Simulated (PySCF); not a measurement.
# Me3Si(SeBu): geometry, NMR shifts

Wanted: the NMR shifts of Me3Si(SeBu) (`CCCC[Se][Si](C)(C)C`), by calculation.

Programs: PySCF 2.14.0, with density-fitted response routines of our own. Each step states its level of theory. These are calculated values for one molecule in the gas phase, unless marked as measured. Atoms are numbered from 0 throughout.

**What was measured.**

U. Herzog, Habilitationsschrift, TU Bergakademie Freiberg, 2002/2003 reports, for a solution: ²⁹Si shift of Si5 against TMS 11.3 ppm; ⁷⁷Se shift of Se4 against Me2Se -108 ppm.

The runs below are set against these values where they give the same quantity.

### Step 1. The starting structure

27 atoms, charge 0, multiplicity 1; geometry from: GFN2-xTB.

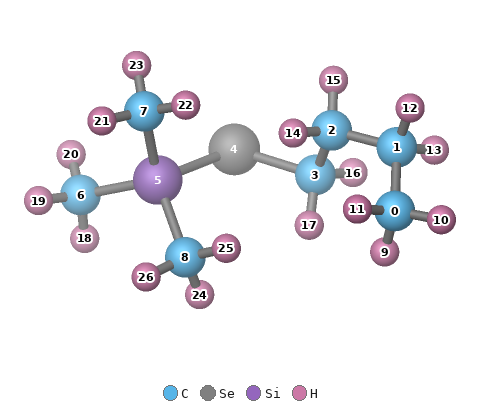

The starting geometry (carbon blue, selenium grey, silicon purple, hydrogen pink), atoms numbered; sticks join atoms by distance.

### Step 2. Relaxing the molecule at PBE0-D3(BJ)/def2-SVP

Job settings and geometry (Å):

```
{"job": {"xc": "PBE0", "basis": "def2-SVP", "d3": "d3bj", "grid": 1, "kind": "geom"}, "charge": 0, "multiplicity": 1}
C      3.147003    -1.040099     0.525429
C      3.114824     0.257268    -0.274130
C      1.695453     0.770622    -0.522229
C      0.930827    -0.092063    -1.508207
Se    -0.857029     0.636778    -1.923194
Si    -1.962748     0.200392     0.082620
C     -3.799459     0.094384    -0.409610
C     -1.689744     1.629444     1.322545
C     -1.353284    -1.451931     0.822057
H      2.658370    -1.846845    -0.015066
H      4.174752    -1.338616     0.718367
H      2.644599    -0.910549     1.482356
H      3.668385     1.022999     0.274100
H      3.617254     0.107897    -1.232316
H      1.155077     0.809894     0.426690
H      1.747211     1.788398    -0.916574
H      1.447468    -0.136733    -2.468280
H      0.778293    -1.105198    -1.139995
H     -4.000097    -0.802076    -0.987929
H     -4.441921     0.083015     0.464522
H     -4.076968     0.947526    -1.021486
H     -2.362771     1.539349     2.169504
H     -0.674909     1.648744     1.708597
H     -1.877335     2.587569     0.847006
H     -1.371940    -2.244486     0.079650
H     -0.339645    -1.373794     1.203214
H     -1.991560    -1.755464     1.645352
```

The log of the run:

```text
step   0  E = -2967.38713887  max force = 0.017688
step   1  E = -2967.39101685  max force = 0.004581
step   2  E = -2967.39127773  max force = 0.001410
step   3  E = -2967.39136603  max force = 0.001198
step   4  E = -2967.39139587  max force = 0.001249
step   5  E = -2967.39141930  max force = 0.000493
step   6  E = -2967.39143407  max force = 0.000329
optimisation converged
```

Wall time 5.3 min (1 thread, shared host).

The steps of the relaxation:

| step | energy from step 0 (eV) | largest force component (eV/Å) |
| --- | --- | --- |
| 0 | 0.0000 | 0.9096 |
| 1 | -0.1055 | 0.2356 |
| 2 | -0.1126 | 0.0725 |
| 3 | -0.1150 | 0.0616 |
| 4 | -0.1158 | 0.0642 |
| 5 | -0.1165 | 0.0254 |
| 6 | -0.1169 | 0.0169 |

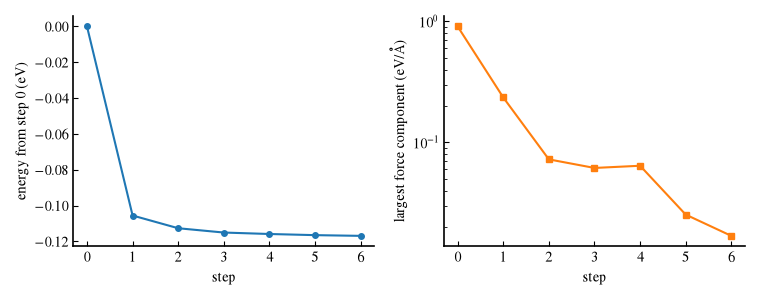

Energy and largest force along the relaxation.

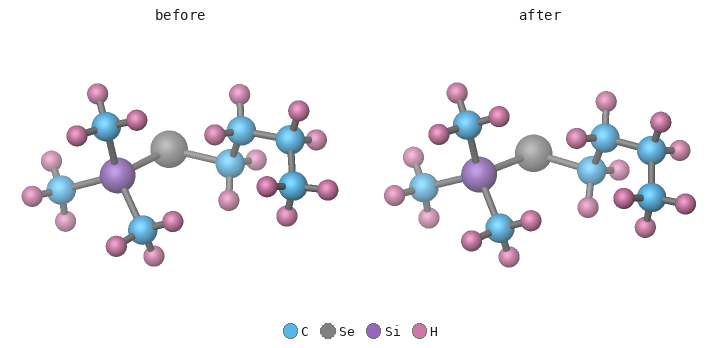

Before and after, at one scale.

Distances of close pairs at the start and the end, largest changes first:

| bond | before (Å) | after (Å) | change (Å) |
| --- | --- | --- | --- |
| Se4–Si5 | 2.332 | 2.298 | -0.033 |
| Si5–C7 | 1.912 | 1.881 | -0.030 |
| Si5–C8 | 1.910 | 1.881 | -0.029 |
| Si5–C6 | 1.904 | 1.879 | -0.026 |
| C8–H26 | 1.085 | 1.103 | +0.018 |
| C6–H19 | 1.085 | 1.102 | +0.017 |
| C7–H21 | 1.086 | 1.103 | +0.017 |
| C6–H20 | 1.086 | 1.101 | +0.015 |

The end geometry stands in the next job.

| at the end point | value |
| --- | --- |
| point group (found at 0.08 Å tolerance) | C1 |
| rotational constants (GHz, main isotopes) | 1.263, 0.574, 0.474 |
| dipole moment (D) | 1.88 |

### Step 3. NMR shieldings: PBE0/pcSseg-1

Job settings and geometry (Å):

```
{"job": {"kind": "nmr", "xc": "PBE0", "basis": "pcSseg-1"}, "charge": 0, "multiplicity": 1}
C      3.070494    -1.243633     0.649416
C      3.132442     0.058860    -0.135457
C      1.767862     0.658059    -0.472201
C      0.953288    -0.187739    -1.434480
Se    -0.762205     0.606688    -1.971980
Si    -1.943852     0.323487    -0.021372
C     -3.745667     0.253456    -0.548737
C     -1.690131     1.774237     1.149406
C     -1.426363    -1.279875     0.814676
H      2.573106    -2.045955     0.082488
H      4.077461    -1.604905     0.907603
H      2.514242    -1.112442     1.592357
H      3.705765     0.803385     0.442246
H      3.701238    -0.096570    -1.069686
H      1.197034     0.807257     0.461374
H      1.897493     1.662271    -0.907258
H      1.494922    -0.327286    -2.383262
H      0.744395    -1.189258    -1.033640
H     -3.937034    -0.625573    -1.182404
H     -4.404321     0.198962     0.333390
H     -4.024251     1.152311    -1.121040
H     -2.334214     1.675806     2.039169
H     -0.645406     1.841971     1.488706
H     -1.940603     2.720058     0.645046
H     -1.507204    -2.133981     0.125176
H     -0.393592    -1.234022     1.192813
H     -2.088227    -1.471357     1.675544
```

Method: GIAO PBE0/pcSseg-1 NMR shielding, non-relativistic, gas phase.

The log of the run:

```text
coarse grid: 94504 points
cycle   1  E = -2967.5499421393  dE = -6.070e-01  |g| = 8.542e-01  |ddm| = 4.592e+00
cycle   2  E = -2967.5418719793  dE =  8.070e-03  |g| = 7.001e-01  |ddm| = 9.825e-01
cycle   3  E = -2967.6393879806  dE = -9.752e-02  |g| = 1.381e-01  |ddm| = 6.215e-01
cycle   4  E = -2967.6441590817  dE = -4.771e-03  |g| = 3.691e-02  |ddm| = 2.056e-01
cycle   5  E = -2967.6445574232  dE = -3.983e-04  |g| = 1.214e-02  |ddm| = 6.185e-02
cycle   6  E = -2967.6445836180  dE = -2.619e-05  |g| = 1.886e-03  |ddm| = 1.061e-02
cycle   7  E = -2967.6445844174  dE = -7.993e-07  |g| = 9.568e-04  |ddm| = 3.178e-03
final grid: 200152 points
cycle   8  E = -2967.6446722200  dE = -6.286e-09  |g| = 1.323e-03  |ddm| = 4.480e-03
cycle   9  E = -2967.6446716997  dE =  5.203e-07  |g| = 1.893e-03  |ddm| = 3.353e-03
cycle  10  E = -2967.6446726769  dE = -9.772e-07  |g| = 1.440e-04  |ddm| = 1.999e-03
cycle  11  E = -2967.6446726807  dE = -3.763e-09  |g| = 1.142e-05  |ddm| = 1.501e-04
cycle  12  E = -2967.6446726807  dE = -3.001e-11  |g| = 7.088e-06  |ddm| = 2.389e-05
converged SCF energy = -2967.6446726807

GIAO shielding tensors (ppm)
atom      isotropic    diamagn.    paramagn.     s11        s22        s33       span
  0 C      170.189     247.825     -77.636    155.212    171.322    184.032     28.820
  1 C      158.408     246.214     -87.806    150.458    153.513    171.254     20.796
  2 C      144.749     250.690    -105.941    126.774    136.486    170.988     44.214
  3 C      157.295     251.527     -94.231    133.330    162.811    175.745     42.414
  4 Se    1899.944    3004.100   -1104.156   1601.038   1776.148   2322.647    721.609
  5 Si     328.550     881.150    -552.600    300.685    332.043    352.923     52.238
  6 C      182.468     253.734     -71.267    173.724    182.763    190.915     17.191
  7 C      176.923     256.509     -79.585    168.981    173.757    188.031     19.050
  8 C      184.214     257.491     -73.277    176.192    184.633    191.817     15.626
  9 H       30.157      30.932      -0.775     25.476     30.733     34.262      8.786
 10 H       30.173      26.514       3.660     25.290     27.138     38.092     12.802
 11 H       30.659      31.030      -0.371     26.358     29.863     35.756      9.398
 12 H       29.769      29.076       0.693     24.205     28.308     36.794     12.589
 13 H       30.152      29.432       0.720     25.371     29.060     36.023     10.652
 14 H       30.054      35.604      -5.550     24.354     31.674     34.135      9.780
 15 H       29.539      33.091      -3.552     23.931     31.130     33.557      9.626
 16 H       29.552      33.034      -3.482     21.978     29.375     37.303     15.326
 17 H       28.735      35.371      -6.636     22.419     29.125     34.662     12.243
 18 H       30.948      29.667       1.281     26.261     29.015     37.569     11.308
 19 H       31.133      28.233       2.901     26.386     28.146     38.868     12.482
 20 H       30.954      29.004       1.950     26.282     29.188     37.393     11.111
 21 H       31.040      30.341       0.699     26.533     27.910     38.676     12.143
 22 H       30.844      34.243      -3.399     25.876     30.640     36.015     10.139
 23 H       30.841      30.811       0.030     27.019     28.459     37.044     10.024
 24 H       30.978      32.573      -1.595     27.116     28.486     37.332     10.216
 25 H       30.708      35.837      -5.129     25.111     30.091     36.922     11.811
 26 H       30.994      30.969       0.025     26.493     27.968     38.522     12.029
```

Wall time 83 s (1 thread, shared host).

The references, computed at this level on geometries of the same kind, shield at (ppm): ¹H TMS 31.27, ¹³C TMS 184.4, ²⁹Si TMS 352.0, ⁷⁷Se Me2Se 1770. Their shielding less the atom's gives the shift. The references are single molecules in the gas phase. Atoms listed in one row are averaged.

| atoms | environment | σ (ppm) | δ (ppm) | measured |
| --- | --- | --- | --- | --- |
| C2 | sp3 CH2 | 144.7 | 39.7 | – |
| C3 | sp3 CH2 bonded to Se | 157.3 | 27.1 | – |
| C1 | sp3 CH2 | 158.4 | 26.0 | – |
| C0 | methyl carbon | 170.2 | 14.2 | – |
| C6, C7, C8 | methyl carbon bonded to Si | 181.2 | 3.2 | – |
| H16, H17 | hydrogen on an sp3 CH2 bonded to Se | 29.14 | 2.12 | – |
| H14, H15 | hydrogen on an sp3 CH2 | 29.80 | 1.47 | – |
| H12, H13 | hydrogen on an sp3 CH2 | 29.96 | 1.31 | – |
| H9, H10, H11 | hydrogen on a methyl carbon | 30.33 | 0.94 | – |
| H18, H19, H20, H21, H22 and 4 more | hydrogen on a methyl carbon bonded to Si | 30.94 | 0.33 | – |
| Se4 | selenium bonded to C, Si | 1900 | -130 | -108 [b] |
| Si5 | silicon bonded to 3 C, Se | 328.6 | 23.4 | 11.3 [a] |

Measured values: [a] solution; U. Herzog, Habilitationsschrift, TU Bergakademie Freiberg, 2002/2003, against TMS; [b] solution; U. Herzog, Habilitationsschrift, TU Bergakademie Freiberg, 2002/2003, against Me2Se.

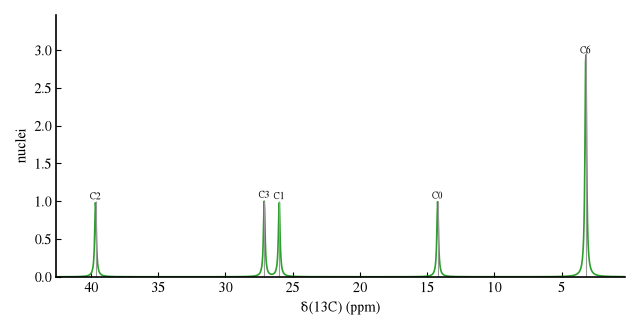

¹³C lines at the computed shifts, without couplings. Lines are broadened to a width of 0.15 ppm (Lorentzian).

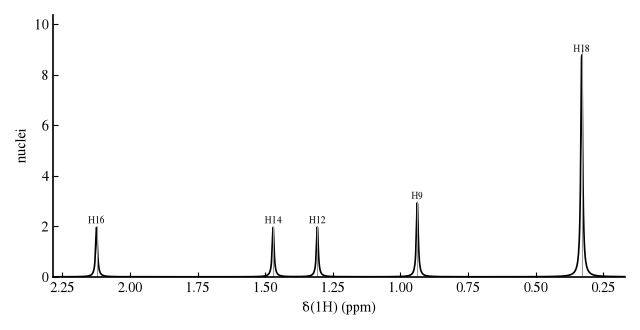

¹H lines at the computed shifts, without couplings. Lines are broadened to a width of 0.01 ppm (Lorentzian).

Charges from the same density, by scheme (e):

| atoms | Mulliken | IAO | Hirshfeld | ESP fit |
| --- | --- | --- | --- | --- |
| C0 | -0.30 | -0.41 | -0.11 | -0.40 |
| C1 | -0.26 | -0.24 | -0.06 | 0.19 |
| C2 | -0.23 | -0.24 | -0.07 | -0.04 |
| C3 | -0.32 | -0.35 | -0.08 | -0.20 |
| Se4 | -0.38 | -0.15 | -0.07 | -0.37 |
| Si5 | 0.89 | 0.97 | 0.36 | 0.90 |
| C6, C7, C8 | -0.62 | -0.71 | -0.22 | -0.70 |

ESP fit charges:

C0 -0.40; C1 0.19; C2 -0.04; C3 -0.20; Se4 -0.37; Si5 0.90; C6 -0.68; C7 -0.76; C8 -0.67; H9 0.10; H10 0.10; H11 0.10; H12 -0.01; H13 -0.03; H14 0.03; H15 0.03; H16 0.17; H17 0.06; H18 0.14; H19 0.16; H20 0.19; H21 0.19; H22 0.17; H23 0.16; H24 0.15; H25 0.17; H26 0.16

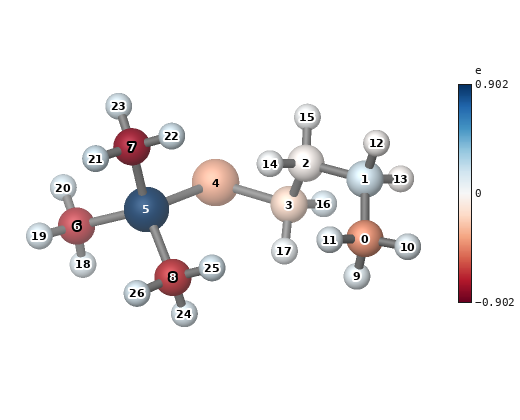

ESP fit charges, as colours on the atoms.

Mayer bond orders: C0–C1 1.05, C1–C2 1.05, C2–C3 0.98, C3–Se4 1.04, Se4–Si5 0.91, Si5–C6 0.98, Si5–C7 0.96, Si5–C8 0.97.

### Step 4. NMR shieldings: KT3/pcSseg-1

Same as in step 3 but for these lines:

```diff
@@ -1,2 +1,2 @@
-{"job": {"kind": "nmr", "xc": "PBE0", "basis": "pcSseg-1"}, "charge": 0, "multiplicity": 1}
+{"job": {"kind": "nmr", "xc": "KT3", "basis": "pcSseg-1", "pop": false}, "charge": 0, "multiplicity": 1}
 C      3.070494    -1.243633     0.649416
```

With the program's defaults for keys left out, this is: GIAO KT3/pcSseg-1 NMR shielding, non-relativistic, gas phase.

The log of the run:

```text
coarse grid: 94504 points
cycle   1  E = -2983.8278580573  dE = -7.335e-01  |g| = 8.838e-01  |ddm| = 4.646e+00
cycle   2  E = -2983.6268763895  dE =  2.010e-01  |g| = 1.153e+00  |ddm| = 1.952e+00
cycle   3  E = -2983.9992286834  dE = -3.724e-01  |g| = 1.720e-01  |ddm| = 1.328e+00
cycle   4  E = -2984.0045247935  dE = -5.296e-03  |g| = 1.187e-01  |ddm| = 4.043e-01
cycle   5  E = -2984.0082445531  dE = -3.720e-03  |g| = 1.534e-02  |ddm| = 1.515e-01
cycle   6  E = -2984.0082878321  dE = -4.328e-05  |g| = 8.098e-03  |ddm| = 2.905e-02
cycle   7  E = -2984.0083052205  dE = -1.739e-05  |g| = 1.304e-03  |ddm| = 1.074e-02
cycle   8  E = -2984.0083055911  dE = -3.706e-07  |g| = 4.640e-04  |ddm| = 2.244e-03
final grid: 200152 points
cycle   9  E = -2984.0083979117  dE = -3.686e-07  |g| = 6.730e-04  |ddm| = 5.792e-03
cycle  10  E = -2984.0083976462  dE =  2.656e-07  |g| = 1.126e-03  |ddm| = 2.481e-03
cycle  11  E = -2984.0083980540  dE = -4.079e-07  |g| = 1.247e-04  |ddm| = 1.593e-03
cycle  12  E = -2984.0083980583  dE = -4.214e-09  |g| = 2.515e-05  |ddm| = 1.650e-04
cycle  13  E = -2984.0083980584  dE = -1.555e-10  |g| = 1.058e-05  |ddm| = 4.331e-05
converged SCF energy = -2984.0083980584

GIAO shielding tensors (ppm)
atom      isotropic    diamagn.    paramagn.     s11        s22        s33       span
  0 C      167.026     247.959     -80.934    152.160    167.419    181.498     29.338
  1 C      153.949     247.085     -93.137    146.100    148.961    166.786     20.686
  2 C      141.112     251.871    -110.758    122.642    133.167    167.528     44.887
  3 C      153.538     252.681     -99.142    129.263    158.935    172.416     43.153
  4 Se    1844.373    3009.078   -1164.705   1543.853   1711.394   2277.872    734.019
  5 Si     343.545     884.094    -540.549    314.758    347.682    368.196     53.438
  6 C      180.326     252.910     -72.584    171.662    180.431    188.885     17.222
  7 C      174.926     255.708     -80.783    167.116    171.537    186.124     19.008
  8 C      182.005     256.880     -74.875    173.910    182.573    189.532     15.622
  9 H       30.175      31.698      -1.524     25.736     30.776     34.011      8.275
 10 H       30.232      26.024       4.208     25.668     27.431     37.598     11.930
 11 H       30.700      31.961      -1.260     26.662     30.013     35.426      8.764
 12 H       29.715      29.008       0.707     24.431     28.428     36.287     11.856
 13 H       30.109      29.222       0.888     25.605     29.180     35.543      9.938
 14 H       29.992      36.973      -6.981     24.648     31.532     33.797      9.149
 15 H       29.554      33.367      -3.814     24.304     31.173     33.184      8.880
 16 H       29.561      33.151      -3.590     22.289     29.415     36.979     14.690
 17 H       28.618      36.513      -7.896     22.451     28.873     34.528     12.077
 18 H       31.019      29.893       1.126     26.575     29.165     37.317     10.742
 19 H       31.182      28.342       2.840     26.666     28.312     38.569     11.903
 20 H       31.024      29.146       1.878     26.591     29.347     37.135     10.543
 21 H       31.041      30.551       0.490     26.714     28.038     38.371     11.657
 22 H       30.912      34.853      -3.940     26.255     30.713     35.770      9.514
 23 H       30.906      31.065      -0.159     27.331     28.622     36.765      9.434
 24 H       31.025      33.038      -2.013     27.337     28.679     37.060      9.723
 25 H       30.722      36.677      -5.955     25.362     30.208     36.596     11.234
 26 H       31.067      31.272      -0.205     26.855     28.164     38.183     11.328
```

It took 1.7 min on 1 thread, shared host.

This run: δ C2 41.2, C3 28.8, C1 28.4, C0 15.3, H16 2.23, H14 1.55 ppm (means over like atoms).

### Step 5. Comparing the runs: NMR shifts

Shifts (ppm) of some atoms, chosen among heavy atoms and hydrogens apart, means over like atoms, with basis size and wall time (the measured row can stand on another reference than the computed rows):

| run | C2 | C3 | C1 | H16 | H12 | Se4 | Si5 | functions | time |
| --- | --- | --- | --- | --- | --- | --- | --- | --- | --- |
| PBE0/pcSseg-1 | 39.7 | 27.1 | 26.0 | 2.12 | 1.31 | -130 | 23.4 | 274 | 83 s |
| KT3/pcSseg-1 | 41.2 | 28.8 | 28.4 | 2.23 | 1.41 | -165 | 22.0 | 274 | 1.7 min |
| measured | – | – | – | – | – | -108 | 11.3 | – | – |

Measured: solution; U. Herzog, Habilitationsschrift, TU Bergakademie Freiberg, 2002/2003.

### Step 6. Outcome

| quantity | value |
| --- | --- |
| point group | C1 |
| rotational constants (main isotopes) | 1.26, 0.57, 0.47 GHz |
| ¹³C shifts against TMS (PBE0/pcSseg-1, means over atoms taken as alike) | 39.7, 27.1, 26.0, 14.2, 3.2 ppm |
| ¹H shifts against TMS (PBE0/pcSseg-1, means over atoms taken as alike) | 2.12, 1.47, 1.31, 0.94, 0.33 ppm |
| ⁷⁷Se shifts against Me2Se (PBE0/pcSseg-1) | -130 ppm |
| ²⁹Si shifts against TMS (PBE0/pcSseg-1) | 23.4 ppm |
| measured, and computed on the same scale | Si5 δ 11.3, 23.4; Se4 δ -108, -130 ppm |
| range of the shift of Se4 | -165 to -130 ppm |

**Reading.** Relaxing lowered the energy by 0.117 eV in 6 steps; the close pair that moved most is Se4–Si5, from 2.332 to 2.298 Å. No frequency check was run at this level, so the end point may be a saddle. At PBE0/pcSseg-1: Shielding is most anisotropic at Se4 (span 722 ppm, paramagnetic term -1104 ppm). The one measured ²⁹Si shift is missed by +12.1 ppm (computed less measured, unscaled). The one measured ⁷⁷Se shift is missed by -22 ppm (computed less measured, unscaled). Vibration, temperature and solvent are missing from the calculation, and it holds one conformer, so part of the miss against the measured shifts is not the functional's. In ppm, Se4 moves most: its shift spreads over 35 ppm, from -165 (KT3/pcSseg-1) to -130 (PBE0/pcSseg-1). Spin-orbit coupling is left out, which matters for shieldings and couplings at and beside the heavy atoms.
